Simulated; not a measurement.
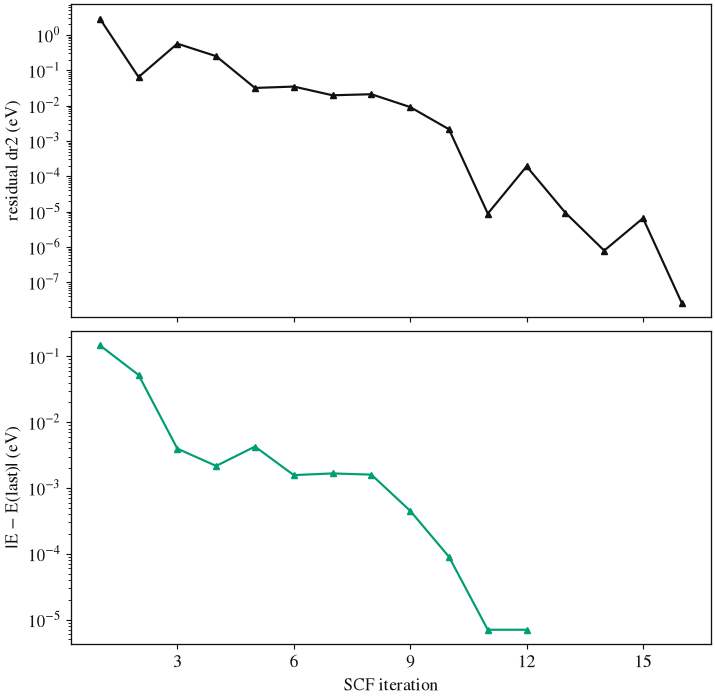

The plot shows the SCF iterations of a calculation: density residual dr2, distance of the Harris–Foulkes energy from its last value. Energy differences below 3 × 10⁻⁶ eV aren't drawn. The starting density is a sum of atomic densities corrected by a trained network.

KYbF₄ (6 atoms in the cell), run with an electronic-structure code.

```
crystal:
  lattice:
    - [3.8958565387, 0.0, 0.0]
    - [-1.9479282693, 3.3739107321, 0.0]
    - [0.0, 0.0, 6.4563286864]
  atoms:
    - { symbol: K, position: [0.0, 0.0, 0.0] }
    - { symbol: Yb, position: [0.0, 0.0, 0.5] }
    - { symbol: F, position: [0.3333333333, 0.6666666667, 0.6954905967] }
    - { symbol: F, position: [0.3333333333, 0.6666666667, 0.3045094033] }
    - { symbol: F, position: [0.6666666667, 0.3333333333, 0.6954905967] }
    - { symbol: F, position: [0.6666666667, 0.3333333333, 0.3045094033] }
basis:
  ecutwfc: 420
  xc_grid: 3
kpoints:
  mp_grid: { grid: [12, 12, 6] }
hamiltonian:
  xc: pbe
scf:
  occupations: { method: gaussian, width: 0.1 }
  eigensolver: { kind: davidson }
output:
  forces: true
  eigenvalues: true
  stress: true
```

Run as:
```bash
dft run input.yaml --threads 1 --pin off --max-ram 2048MiB --backend cpu --events-out ev --progress --plain --runs-dir out
```

> How did this run end?

The run converged; it took 16 iterations. The residual falls unevenly and jumps up by a factor of two or more 3 times on the way down, most sharply at step 12 (by a factor of about 20). From the first spectrum the program read the system as a metal and chose the LDOS preconditioner.

> What is the residual at the start and at the end?

It starts near 3 and ends near 3 × 10⁻⁸ eV.

Cost: the run behind this (6 atoms in its input) took 13 s on one thread of Intel Xeon 6975P-C (Granite Rapids), with a peak memory of 0.61 GiB. The host was shared, and the program was a development build.
